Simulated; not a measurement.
KCl

The calculation's input:

```
crystal:
  lattice:
    - [0.0, -3.1207041401, -3.1934165466]
    - [-3.1207041401, 0.0, -3.1934165466]
    - [3.1207041401, 3.1207041401, -6.3868330932]
  atoms:
    - { symbol: K, position: [0.5, 0.5, 0.5] }
    - { symbol: K, position: [0.0, 1.0, 0.0] }
    - { symbol: Cl, position: [0.8049809285, 0.7747643635, 0.75] }
    - { symbol: Cl, position: [0.1950190715, 0.2252356365, 0.25] }
basis:
  ecutwfc: 420
kpoints:
  mp_grid: { grid: [6, 6, 6] }
hamiltonian:
  xc: pbesol
scf:
  occupations: { method: gaussian, width: 0.05 }
output:
  forces: true
  stress: true
  eigenvalues: true
  write_density: true
  write_potential: true
  elf: true
  volumetric_format: npy
```

Command:

```sh
dft run input.yaml --threads 1 --pin off --max-ram 2048MiB --backend cpu --events-out ev --progress --plain --runs-dir out
```

Below, planes, directions and counts refer to the conventional cell (a = 4.41 Å, b = 4.47 Å, c = 7.67 Å, α = 74.29°, β = 73.29°, γ = 60.38°).

Space group P-1; changed on purpose from its base cell (mode 7 frozen in at -0.312 Å, normal strain along z +0.0233); not relaxed (largest force 0.4 eV/Å).

The calculation used DFT PBEsol, scalar-relativistic, plane waves, PAW.

Question: What will maps of the valence pseudo-density and electron localisation function show?

Answer: K–Cl (2.94 Å): ρ at the midpoint is about 0.14 e/Å³; the ELF peaks at about 0.85 in the valence shell of Cl, 0.8 Å from its nucleus, and drops to about 0.05 between the two atoms; a largely ionic contact.
K–Cl (3.06 Å): the density is about 0.11 e/Å³ at the midpoint; the ELF peaks at about 0.85 in the valence shell of Cl, 0.8 Å from its nucleus, and drops to about 0.05 between the two atoms: a closed-shell, largely ionic contact.
K–Cl (3.21 Å): the density is about 0.08 e/Å³ at the midpoint; the ELF is about 0.05 at the midpoint: a closed-shell, largely ionic contact.

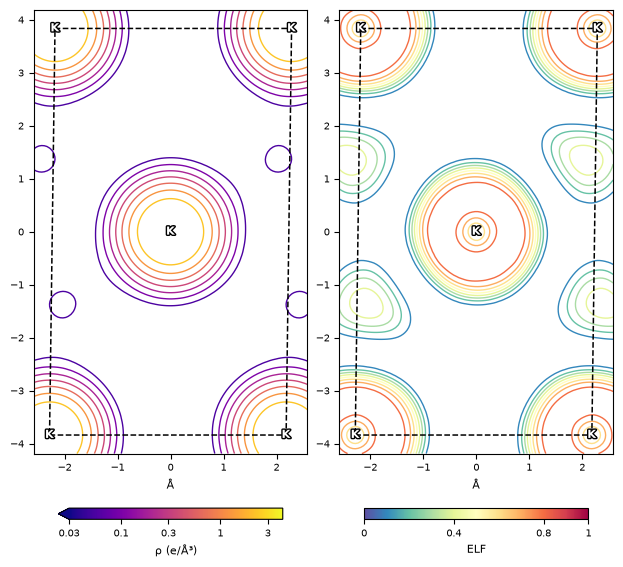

Computed valence pseudo-density and electron localisation function on the (101) plane of the conventional cell, in this order. 

Cost: the PBEsol single point behind this (4 atoms in its input) needed 9.4 s of wall time on one thread of Intel Xeon 6975P-C (Granite Rapids). The host was shared, and the program was a development build.
